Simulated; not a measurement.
# Lattice dynamics of CdNi3N (Pm-3m)

Aim: the phonons of CdNi3N (Pm-3m) at a cell relaxed beforehand at this level. After the zone centre comes a 2×2×2 q mesh on a 12×12×12 k mesh.

Main program and level: unnamed code; DFT PBEsol, scalar-relativistic, plane waves, PAW; PAW set soft_1.

## Step 1: Set-up

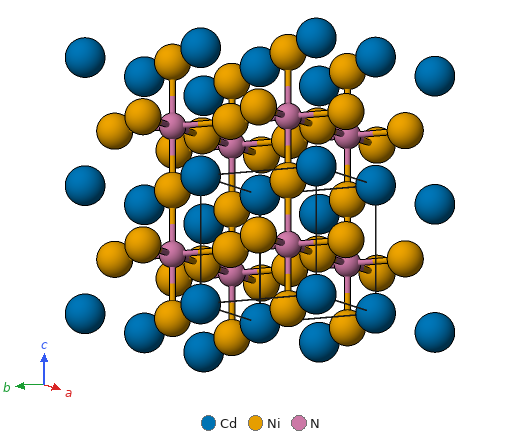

The cell as given, from a free direction (cadmium blue, nickel orange, nitrogen pink). 2×2×2 cells are drawn. Some periodic images of atoms are drawn too.

## Step 2: Modes at Γ

The cell comes from relaxations at this level that are not shown. The zone centre comes first: it holds the modes that light can see, as far as symmetry allows. No field response is asked, since the mesh shows no gap.

Contents of input.yaml:

```yaml
crystal:
  lattice:
    - [3.7969817204, 0.0, 0.0]
    - [0.0, 3.7969817204, 0.0]
    - [0.0, 0.0, 3.7969817204]
  atoms:
    - { symbol: Cd, position: [0.0, 0.0, 0.0] }
    - { symbol: Ni, position: [0.0, 0.5, 0.5] }
    - { symbol: Ni, position: [0.5, 0.0, 0.5] }
    - { symbol: Ni, position: [0.5, 0.5, 0.0] }
    - { symbol: "N", position: [0.5, 0.5, 0.5] }
kpoints:
  mp_grid: { grid: [12, 12, 12] }
hamiltonian:
  xc: pbesol
  pseudopotentials: { kind: paw, paw: { folder: soft_1 }, xc_functional: pbe }
scf:
  occupations: { method: methfessel_paxton, width: 0.2 }
output:
  eigenvalues: true
phonons:
  method: dfpt
```

Started as:

```console
dft run input.yaml --threads 4 --pin off --max-ram 10240MiB --backend cpu --events-out ev --progress --plain --runs-dir out
```

Numbers of over 12 decimals in the logs are rounded to 6 here.

Output:

```text
zone centre: on kpoints.mp_grid the ground state, and the responses unless they are solved on pairs of k-points, stand on 343 of the mesh's 1728 k-points, reduced under 8 symmetry operations, with k and −k counted as one. Each operation leaves every solved displacement unchanged or reverses it
Engine: dft, aarch64-unknown-linux-gnu
Pseudopotentials: kind: paw
Pseudopotential: Cd, paw, valence charge 20, recommended cutoff 420 eV (normal), soft_1/Cd.paw
Pseudopotential: Ni, paw, valence charge 18, recommended cutoff 420 eV (normal), soft_1/Ni.paw
Pseudopotential: N, paw, valence charge 5, recommended cutoff 420 eV (normal), soft_1/N.paw
Functional definition: PBEsol
  exchange = pbesol_x
  correlation = pbesol_c
Crystal: 5 atoms, lattice volume = 54.741 Å³
Basis set: ecut = 420 eV, 1045 PW (Γ), exchange–correlation on 54×54×54 points (8 copies of the dense FFT grid, shifted against one another)
Bands: 48, of which v1, the nominal top of the filled ones, is band 40 counted from 1 (39 counted from 0)
Symmetry: 48 space group operations
k-points: 343 of 1728 (irreducible under 8 space group operations)
Non-local potential: Cd, projectors of the file, l = 0: 3, l = 1: 2, l = 2: 2, l = 3: 1
Non-local potential: Ni, projectors of the file, l = 0: 3, l = 1: 2, l = 2: 3, l = 3: 1
Non-local potential: N, projectors of the file, l = 0: 2, l = 1: 2, l = 2: 1
PAW form: soft (Blöchl's): semilocal exchange-correlation on the pseudo side does not see the compensation charge
PAW frozen core: Cd, regenerated for the run's functional, and the local potential with it (the file was generated under x = pbe(κ = 0.804, μ = 0.219515), c = pbe(β = 0.066725))
PAW frozen core: Ni, regenerated for the run's functional, and the local potential with it (the file was generated under x = pbe(κ = 0.804, μ = 0.219515), c = pbe(β = 0.066725))
PAW frozen core: N, regenerated for the run's functional, and the local potential with it (the file was generated under x = pbe(κ = 0.804, μ = 0.219515), c = pbe(β = 0.066725))
PAW one-centre angular grid: Cd, 590 points (default); XC on 64 Gauss nodes
PAW one-centre angular grid: Ni, 590 points (default); XC on 64 Gauss nodes
PAW one-centre angular grid: N, 110 points (default); XC on 64 Gauss nodes
Initial density: superposition of atomic densities (chi_scale 0.1, normalization cell, long waves kept (reshape's long-wave potential 0.01 eV rms))
Initial wavefunctions: pseudopotential atomic-orbital guess
Functional: x = pbesol(κ = 0.804, μ = 0.123457), c = pbesol(β = 0.046)
SCF iter   1: F=—  HF=-25979.378704 eV  |F-HF|=—  |Δ(HF+E_count)|=         —  Δρ=1.12e-1  dr2=5.22e0  ethr=3.10e-3  ⟨swp⟩=5.4  Hψ=51244  notcnv=0
preconditioner: auto → Kerker (q_TF=auto, 2.900 Å⁻¹)  [metal: Δε(μ)=0.011 eV  Ē_g=10.371 eV  σ=0.200 eV  W_gap=0.04  n_scr=26 (ndim 8)  ℏωp=34.4 eV  f_vac=0.000  D(μ)=2.18/eV (n_scr^D=18)]
SCF iter   2: F=—  HF=-25978.597343 eV  |F-HF|=—  |Δ(HF+E_count)|=   7.81e-1  S|Δr|=    0.00e0  Δρ=4.86e-2  dr2=1.18e0  ethr=3.10e-3  ⟨swp⟩=2.1  Hψ=23140  notcnv=0  defer=846
SCF iter   3: F=—  HF=-25978.310973 eV  |F-HF|=—  |Δ(HF+E_count)|=   2.86e-1  S|Δr|=    0.00e0  Δρ=1.62e-2  dr2=1.67e-1  ethr=1.50e-3  ⟨swp⟩=2.0  Hψ=22273  notcnv=0  defer=846
SCF iter   4: F=—  HF=-25978.281111 eV  |F-HF|=—  |Δ(HF+E_count)|=   2.99e-2  S|Δr|=    0.00e0  Δρ=4.73e-3  dr2=7.12e-3  ethr=2.11e-4  ⟨swp⟩=1.0  Hψ=19244  notcnv=0  defer=828
SCF iter   5: F=—  HF=-25978.281737 eV  |F-HF|=—  |Δ(HF+E_count)|=   6.26e-4  S|Δr|=    0.00e0  Δρ=9.46e-4  dr2=5.70e-4  ethr=9.02e-6  ⟨swp⟩=2.0  Hψ=29199  notcnv=0  defer=828
SCF iter   6: F=—  HF=-25978.281555 eV  |F-HF|=—  |Δ(HF+E_count)|=   1.81e-4  S|Δr|=    0.00e0  Δρ=3.23e-4  dr2=5.07e-5  ethr=7.22e-7  ⟨swp⟩=2.0  Hψ=23137  notcnv=0  defer=828
SCF iter   7: F=—  HF=-25978.281558 eV  |F-HF|=—  |Δ(HF+E_count)|=   2.54e-6  S|Δr|=    0.00e0  Δρ=1.04e-4  dr2=8.31e-6  ethr=6.42e-8  ⟨swp⟩=2.6  Hψ=28139  notcnv=0  defer=828
SCF iter   8: F=—  HF=-25978.281562 eV  |F-HF|=—  |Δ(HF+E_count)|=   4.04e-6  S|Δr|=    0.00e0  Δρ=3.57e-5  dr2=5.33e-7  ethr=1.05e-8  ⟨swp⟩=2.0  Hψ=21162  notcnv=0  defer=828
SCF iter   9: F=—  HF=-25978.281553 eV  |F-HF|=—  |Δ(HF+E_count)|=   9.29e-6  S|Δr|=    0.00e0  Δρ=1.51e-5  dr2=1.30e-7  ethr=6.75e-10  ⟨swp⟩=2.0  Hψ=24241  notcnv=0  defer=828
SCF iter  10: F=—  HF=-25978.281553 eV  |F-HF|=—  |Δ(HF+E_count)|=   3.66e-8  S|Δr|=    0.00e0  Δρ=2.51e-6  dr2=3.94e-9  ethr=1.64e-10  ⟨swp⟩=2.0  Hψ=22235  notcnv=0  defer=828
SCF iter  11: F=—  HF=-25978.281553 eV  |F-HF|=—  |Δ(HF+E_count)|=   1.32e-9  S|Δr|=    0.00e0  Δρ=1.28e-6  dr2=1.02e-9  ethr=4.99e-12  ⟨swp⟩=2.0  Hψ=28728  notcnv=0  defer=828
SCF iter  12: F=—  HF=-25978.281553 eV  |F-HF|=—  |Δ(HF+E_count)|=  1.38e-10  S|Δr|=    0.00e0  Δρ=4.48e-7  dr2=9.86e-11  ethr=1.30e-12  ⟨swp⟩=2.0  Hψ=18559  notcnv=0  defer=828
SCF iter  13: F=—  HF=-25978.281553 eV  |F-HF|=—  |Δ(HF+E_count)|=  4.00e-11  S|Δr|=    0.00e0  Δρ=1.63e-7  dr2=1.51e-11  ethr=1.00e-12  ⟨swp⟩=1.0  Hψ=15650  notcnv=0  defer=828
SCF iter  14: F=-25978.281553 eV  HF=-25978.281553 eV  |F-HF|=3.64e-12  |Δ(HF+E_count)|=  7.28e-12  S|Δr|=    0.00e0  Δρ=3.57e-8  dr2=5.32e-13  ethr=1.00e-12  ⟨swp⟩=10.6  Hψ=84461  notcnv=0
SCF 1 converged in 14 iterations: F = -25978.281553 eV  dr2 = 5.32e-13
  greatest PAW one-centre occupation: 1.001 electrons in one spin orbital (limit 2), on the Ni atom at site 1 (counted from 0), in its partial waves of l = 1
DFPT response loops at Γ: preconditioner auto → Kerker (q_TF=auto, 2.900 Å⁻¹) (partly filled bands, converged f_vac=0.000); β = 1.00, the filter's whole step (`scf.mixing.beta` (0.50) is not read by the response loops under this deck's `scf.mixing.preconditioner`; to damp them name `kerker` or `kerker_dos`, under which they read `scf.mixing.beta`, and type it under 1.00, their step now; both keys bind the ground state too); Broyden in place of MSR1
SCF converged after 14 iterations
Stability not checked: this state was not tested for a lower state beside it, because cold or Methfessel-Paxton smearing, or corrected tetrahedra, fill the levels in a way that the test cannot read (fill_not_monotonic; see scf.lower_state_search)
Free energy (F): -25978.281553 eV
Harris-Foulkes:  -25978.281553 eV  (|F-HF|=3.64e-12)
Internal energy: -25978.291771 eV  (E = F + TS)
E sigma→0 (E₀):  -25978.284107 eV
Entropy (-TS):   0.010218 eV (2.044 meV/atom)
Fermi energy:    18.008098 eV
--- Per-component energies (eV) ---
  E_band       = -1142.387970
  E_kinetic    = 1594.474057
  E_local      = -11255.540164  (includes V_loc(G=0)·N_el)
  E_nonlocal   = -184.764953
  E_hartree    = 5893.266807
  E_xc         = -552.606105
  E_vxc        = -709.158828  (∫ρ·V_xc dr)
  E_paw        = -9022.593517  (= ΣΔE_a)
  E_vpaw       = -2373.935561  (= ΣTr[D̂ρ^β])
  E_aug_tail   = 0.003832  (compensation charges beyond the density's cutoff)
  E_ewald      = -12451.493656
  E_core_change = 0.961927  (= ΣΔE_core)
  E_smearing   = 0.010218  (= −TS)
  E_closure    = -0.000000  (closes the sum)
  Σ components = -25978.281553   (vs F -25978.281553, Δ=0.00e0)
--- Band table (eV; the first three rows and the last of 343) ---
  k-point 0: bands = [... 36 lower, 17.3796, 17.3796, 17.3796, 17.6045, 19.4638, 21.8793, 21.8793, 21.8793, ... 4 higher]
  k-point 1: bands = [... 36 lower, 17.3797, 17.3830, 17.3830, 17.5792, 19.5134, 21.4854, 21.9750, 21.9750, ... 4 higher]
  k-point 2: bands = [... 36 lower, 17.3798, 17.3939, 17.3939, 17.5047, 19.6523, 20.8327, 22.2343, 22.2343, ... 4 higher]
  k-point 342: bands = [... 36 lower, 17.0977, 17.4091, 17.4091, 17.4091, 19.1065, 19.1065, 19.1065, 21.2502, ... 4 higher]
--- Phonons (Γ-DFPT): 4 representative perturbations + reference, on 343 of 1728 k-points (Σ response iterations 16) ---
  k mesh reduced under 8 symmetry operations, with k and −k counted as one. Each operation leaves every solved displacement unchanged or reverses it
  ASR residual: 1.236e-5 → 0.000e0 eV/Å²; symmetrization residual: 4.476e-6 eV/Å²
  ASR residual per site (eV/Å²): 4.13e-6 1.24e-5 1.24e-5 1.24e-5 1.19e-5
  Γ frequencies (cm⁻¹): 0.00 0.00 0.00 151.95 151.95 151.95 178.99 178.99 178.99 230.50 230.50 230.50 524.54 524.54 524.54
  non-analytic LO–TO correction: not included (Born effective charges unavailable; polar crystals: no LO–TO splitting at Γ)
```

Wall time 2.3 min (4 threads of Arm Neoverse V2, shared host); peak memory 2.8 GiB.

In the SCF lines HF is the Harris–Foulkes energy and dr2 the Hartree energy of the density residual, in eV; the loop may stop once dr2 is under the threshold and the program's other checks hold. Hψ counts applications of the Hamiltonian.

This run has no spin polarisation, although Ni can carry a moment.

This step gave:

| Property | Result |
| --- | --- |
| volume per atom | 10.95 Å³ |
| gap on the k-mesh | 0 eV |
| sum-rule residual before enforcement | 1.24e-5 eV/Å² |
| point group | m-3m |
| highest optical mode at the zone centre (no LO-TO term) | 524.5 cm⁻¹ |
| lowest optical zone-centre mode | 151.9 cm⁻¹ |

Patterns of degenerate modes are one choice out of their space. Modes at Γ, with each element's share of the kinetic energy:

```tsv
mode	frequency (cm⁻¹)	symmetry	Cd %	Ni %	N %
1	0.0	acoustic	37	58	5
2	0.0	acoustic	37	58	5
3	0.0	acoustic	37	58	5
4	151.9	T1u	46	46	7
5	151.9	T1u	46	46	7
6	151.9	T1u	46	46	8
7	179.0	T2u	0	100	0
8	179.0	T2u	0	100	0
9	179.0	T2u	0	100	0
10	230.5	T1u	16	80	4
11	230.5	T1u	16	80	4
12	230.5	T1u	16	80	4
13	524.5	T1u	0	16	84
14	524.5	T1u	0	16	84
15	524.5	T1u	0	16	84
```

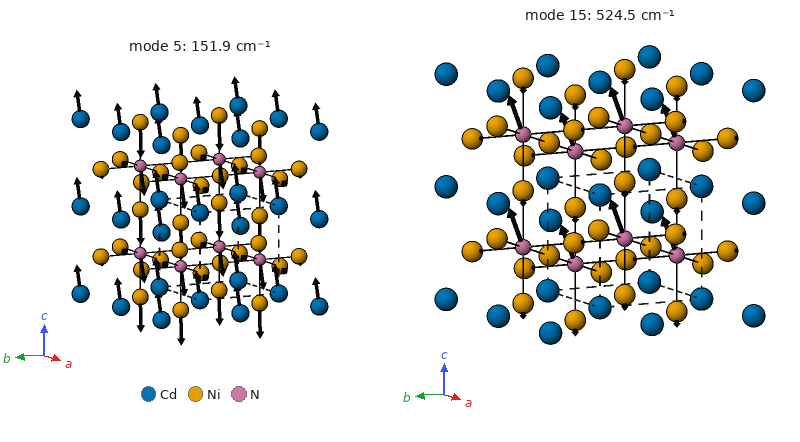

Displacement patterns of modes 5 and 15 at Γ; arrows are exaggerated. 2×2×2 cells are drawn. Some periodic images of atoms are drawn too.

Before it was imposed, the acoustic sum rule was missed by 1.2e-5 eV/Å². Small misses are needed for a sound result but don't prove that mesh and cutoff are converged. The lowest optical mode is real, 152 cm⁻¹.

## Step 3: The dispersion

Stability and thermal properties need the whole zone. Linear response on a 2×2×2 q mesh gives force constants as far as a supercell of that size would.

input.yaml, as its differences from that of step 2:

```diff
@@ -22 +22,8 @@
   method: dfpt
+  qmesh: [2, 2, 2]
+  temperatures: { t_max: 1000, t_step: 50 }
+  qpath:
+    path:
+      - [[0.0, 0.0, 0.0], [0.0, 0.5, 0.0], [0.5, 0.5, 0.0], [0.0, 0.0, 0.0], [0.5, 0.5, 0.5], [0.0, 0.5, 0.0]]
+      - [[0.5, 0.5, 0.5], [0.5, 0.5, 0.0]]
+    npoints: 10
```

Output:

```text
[...]
Crystal: 5 atoms, lattice volume = 54.741 Å³
Basis set: ecut = 420 eV, 1045 PW (Γ), exchange–correlation on 54×54×54 points (8 copies of the dense FFT grid, shifted against one another)
Bands: 48, of which v1, the nominal top of the filled ones, is band 40 counted from 1 (39 counted from 0)
Symmetry: 48 space group operations
k-points: 84 of 1728
[...]
SCF iter   1: F=—  HF=-25979.378728 eV  |F-HF|=—  |Δ(HF+E_count)|=         —  Δρ=1.12e-1  dr2=5.22e0  ethr=3.10e-3  ⟨swp⟩=5.7  Hψ=12681  notcnv=0
[...]
SCF iter  14: F=-25978.281553 eV  HF=-25978.281553 eV  |F-HF|=0.00e0  |Δ(HF+E_count)|=  3.64e-12  S|Δr|=    0.00e0  Δρ=3.58e-8  dr2=5.34e-13  ethr=1.00e-12  ⟨swp⟩=10.6  Hψ=20620  notcnv=0
SCF 1 converged in 14 iterations: F = -25978.281553 eV  dr2 = 5.34e-13
[...]
phonons: the bands overlap, so this run is a metal and interpolates without the dipole-dipole term. If the crystal is really an insulator or semiconductor, its LO-TO splitting is missing
NSCF: frozen V_eff on 84 k-points
WARN: eigensolver did not converge (k=62): 1 band(s) unlocked after 20 sweeps at ethr=1.66e-12 eV (storage-precision floor; scheduled 1.00e-12 eV) (lowest unlocked band 47, counted from 0; max residual 6.32e-5 eV among the unlocked bands, 6.32e-5 eV over every band; other slots of this pass that fall short are told together in one closing line; warning suppressed until the next SCF loop or pass starts)
WARN: eigensolver did not converge in 2 slots of this pass, the one above among them; of largest residual over every band (k=62): 1 band(s) unlocked (lowest unlocked band 47, counted from 0; max residual 6.32e-5 eV among the unlocked bands, 6.32e-5 eV over every band); of lowest unlocked band (k=62): band 47
[...]
DFPT response loops at q = (0, 0, 0) (fractional): preconditioner auto → Kerker (q_TF=auto, 2.900 Å⁻¹) (partly filled bands, converged f_vac=0.000); β = 1.00, the filter's whole step (`scf.mixing.beta` (0.50) is not read by the response loops under this deck's `scf.mixing.preconditioner`; to damp them name `kerker` or `kerker_dos`, under which they read `scf.mixing.beta`, and type it under 1.00, their step now; both keys bind the ground state too); Broyden in place of MSR1
[...]
SCF converged after 14 iterations
[...]
Free energy (F): -25978.281553 eV
[...]
Internal energy: -25978.291771 eV  (E = F + TS)
E sigma→0 (E₀):  -25978.284107 eV
Entropy (-TS):   0.010218 eV (2.044 meV/atom)
Fermi energy:    18.008098 eV
[...]
--- Band table (eV; the first three rows and the last of 84) ---
  k-point 0: bands = [... 36 lower, 17.3796, 17.3796, 17.3796, 17.6045, 19.4638, 21.8793, 21.8793, 21.8793, ... 4 higher]
  k-point 1: bands = [... 36 lower, 17.3797, 17.3830, 17.3830, 17.5792, 19.5134, 21.4854, 21.9750, 21.9750, ... 4 higher]
  k-point 2: bands = [... 36 lower, 17.3798, 17.3939, 17.3939, 17.5047, 19.6523, 20.8327, 22.2343, 22.2343, ... 4 higher]
  k-point 83: bands = [... 36 lower, 17.0977, 17.4091, 17.4091, 17.4091, 19.1065, 19.1065, 19.1065, 21.2502, ... 4 higher]
--- Phonons (Γ-DFPT): 4 representative perturbations + reference (Σ response iterations 16) ---
  ASR residual: 1.199e-5 → 0.000e0 eV/Å²; symmetrization residual: 4.734e-6 eV/Å²
  ASR residual per site (eV/Å²): 4.58e-6 1.19e-5 1.19e-5 1.19e-5 1.20e-5
[...]
--- Phonons (arbitrary-q DFPT): 4 irreducible q on the 2×2×2 mesh ---
  q = [0.0000, 0.0000, 0.0000] (star 1, of the zone-centre solve; hermiticity 6.76e-7, symmetrization 2.82e-12): -0.00 -0.00 0.00 151.95 151.95 151.95 178.99 178.99 178.99 230.50 230.50 230.50 524.54 524.54 524.54
  q = [0.0000, 0.0000, -0.5000] (star 3, 9 solved perturbations in 2646 linear systems a pass and spin channel, the states on 343 of 1728 k-point pairs; hermiticity 1.85e-7, symmetrization 2.45e-12): 100.42 100.42 119.96 119.96 140.35 148.55 178.19 189.74 189.74 198.23 198.23 259.96 526.06 526.06 591.17
[...]
sum rule: each row above includes the acoustic sum rule's correction from the zone centre's row sums; it moved no ω² by more than (0.48 cm⁻¹)²
  mesh force constants: q→R imaginary residual 8.74e-18; ASR residual 1.199e-5 → 0.000e0 eV/Å²; symmetrization residual 1.776e-14 eV/Å²
  interpolated dispersion: 62 rows × 15 modes
  density of states and harmonic sums: on the 16×16×16 q-mesh, interpolated from the force constants of a 2×2×2 supercell (no non-analytic term)
  largest difference from the sums on the solved wave vectors: F 1.47e-1 eV, S 2.04e-4 and C_V 5.67e-5 eV/K
  zero-point energy: 0.223533 eV/cell   skipped modes (ω ≤ 0): 32, of them read as no rigid motion or as one in doubt: 29 (9.155e-2 modes/cell left out, lowest -58.09 cm⁻¹)   left out of the sums: 6.15e-3 of the cell's modes: C_V's classical limit lies that fraction below 3 k_B per atom; for a crystal, a wire or a layer, F and S can be off by more, and a phonons.interpolated_qmesh denser along its periods is the remedy for the sampling
```

It took 9.8 min on 4 threads; peak memory 2.4 GiB; 38 min of CPU time.

This step gave:

```yaml
sum_rule_residual_before_enforcement: 1.20e-5 eV/Å²
lowest_frequency_on_the_path: -58.09 cm⁻¹
highest_frequency_on_the_path_or_at_a_solved_wavevector: 591.2 cm⁻¹
lowest_mode_on_the_q_mesh_acoustic_modes_at_gamma_apart: -58.09 cm⁻¹
```

Frequencies (cm⁻¹) solved at each irreducible wavevector; negative means imaginary. Frequencies by wavevector, by row:

```tsv
q in reciprocal lattice units	star	mode 1	mode 2	mode 3	mode 4	mode 13	mode 14	mode 15
0 0 0	1	0	0	0	151.9	524.5	524.5	524.5
0 0 -0.5	3	100.4	100.4	120	120	526.1	526.1	591.2
0 -0.5 -0.5	3	88.5	88.5	127.8	127.8	522.3	580.9	580.9
-0.5 -0.5 -0.5	1	-58.1	-58.1	-58.1	158	588.5	588.5	588.5
```

Interpolated from a 2×2×2 q mesh, rough between the solved points. The phonon branches at the labelled points (cm⁻¹):

```tsv
point	branch 1	branch 2	branch 3	branch 4	branch 12	branch 13	branch 14	branch 15
Γ	0	0	0	152	230	524	524	524
X	100	100	120	120	260	526	526	591
M	88	88	128	128	298	522	581	581
Γ	0	0	0	152	230	524	524	524
R	-58	-58	-58	158	333	588	588	588
X	100	100	120	120	260	526	526	591
jump to R	-58	-58	-58	158	333	588	588	588
M	88	88	128	128	298	522	581	581
```

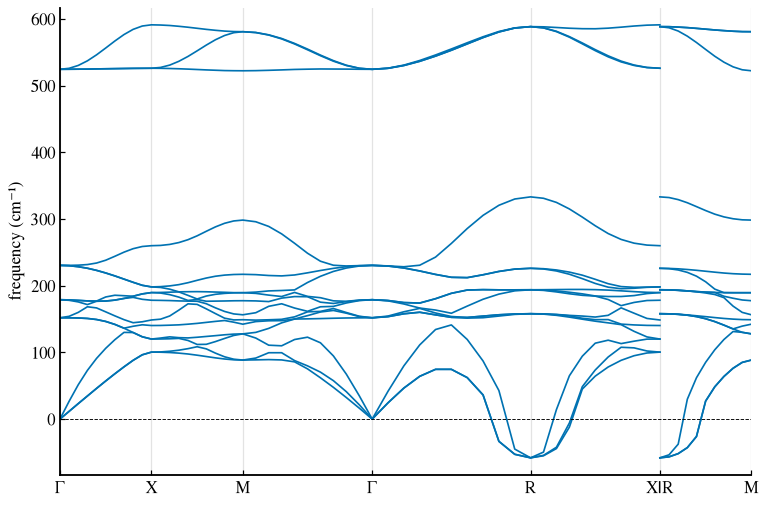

Phonon branches along the path.

The phonon density of states has structure finer than the step of the table below, so its rows give means over 50 cm⁻¹, whole bins alone (the curve runs from -57.5 to 592 cm⁻¹). Peaks (cm⁻¹: height): 87.5: 0.0568, 122.5: 0.0525, 152.5: 0.174, 192.5: 0.151, 212.5: 0.0875, 527.5: 0.0948, 582.5: 0.0756.

Tetrahedra on a 16×16×16 mesh, mean over bins of 5 cm-1. Interpolated from a 2×2×2 q mesh, rough between the solved points. The phonon density of states by wavenumber; means over each step:

```tsv
wavenumber (cm⁻¹)	phonon density of states (1/cm⁻¹/cell)
0	0.00173
50	0.0155
100	0.0371
150	0.0780
200	0.0848
250	0.0127
300	0.00874
350	2.3e-4
400	0
450	0
500	0.00384
550	0.0410
```

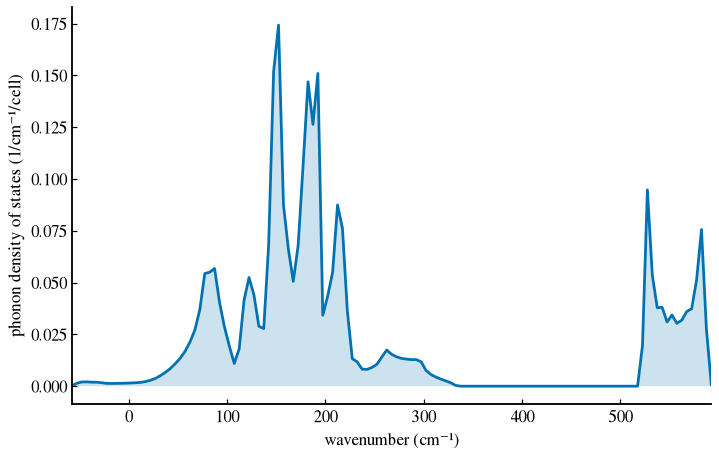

Phonon density of states against wavenumber.

The partial phonon density of states has structure finer than the step of the table below, so its rows give means over 25 cm⁻¹, whole bins alone (the curve runs from -65.8 to 618 cm⁻¹). Peaks (cm⁻¹: height): Cd 84.8: 0.0266, 123.5: 0.0232, 188.0: 0.0463; N 527.8: 0.0513, 579.4: 0.0526; Ni 80.5: 0.0254, 149.3: 0.122, 183.7: 0.0898, 213.8: 0.0649.

Phonopy on the run's constants, 15x15x15 mesh, Gaussian sigma 4.9 cm-1. Interpolated from a 2×2×2 q mesh, rough between the solved points. Partial phonon density of states against wavenumber; means over each step; values in 1/cm⁻¹/cell:

```tsv
wavenumber (cm⁻¹)	Cd	N	Ni
-50	6.6e-4	0	9.4e-4
-25	8.2e-4	0	0.00112
0	2.7e-4	1.4e-6	3.6e-4
25	0.00174	4.9e-5	0.00235
50	0.00583	1.9e-4	0.00720
75	0.0200	3.9e-4	0.0203
100	0.0156	2.3e-4	0.0140
125	0.0171	6.6e-4	0.0211
150	0.0118	0.00161	0.0884
175	0.0224	0.00157	0.0714
200	0.0205	0.00191	0.0563
225	0.00302	0.00114	0.0326
250	1.5e-4	4.9e-4	0.0104
275	2.7e-5	4.5e-4	0.0135
300	4.1e-6	2.1e-4	0.00899
325	0	3.1e-5	0.00217
350	0	0	3.0e-5
375	0	0	0
400	0	0	0
425	0	0	0
450	0	0	0
475	0	0	0
500	0	1.7e-4	2.9e-5
525	6.5e-6	0.0315	0.00518
550	1.6e-5	0.0316	0.00284
575	3.0e-5	0.0417	7.8e-4
600	4.0e-6	0.00618	2.0e-5
```

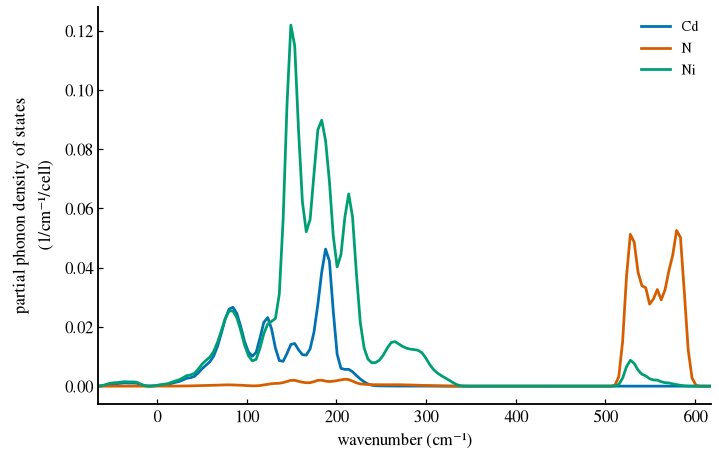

Partial phonon density of states against wavenumber.

Symmetry leaves 4 wavevectors to solve. The lowest mode among them, the acoustic zeros apart, lies at q = (-0.5, -0.5, -0.5) and is imaginary, 58.1i cm⁻¹, so the energy falls along it.

[end of part 1 of 2]

[Logs are printed without paths, hosts, clocks, repeated set-up lines and the standing remarks that a program may print on its own settings, such as how far it seeks lower states.]

[Hosts, paths, dates, database ids (printed as entryN), source tags and the programs' standing remarks are cut or masked in the printed files.]
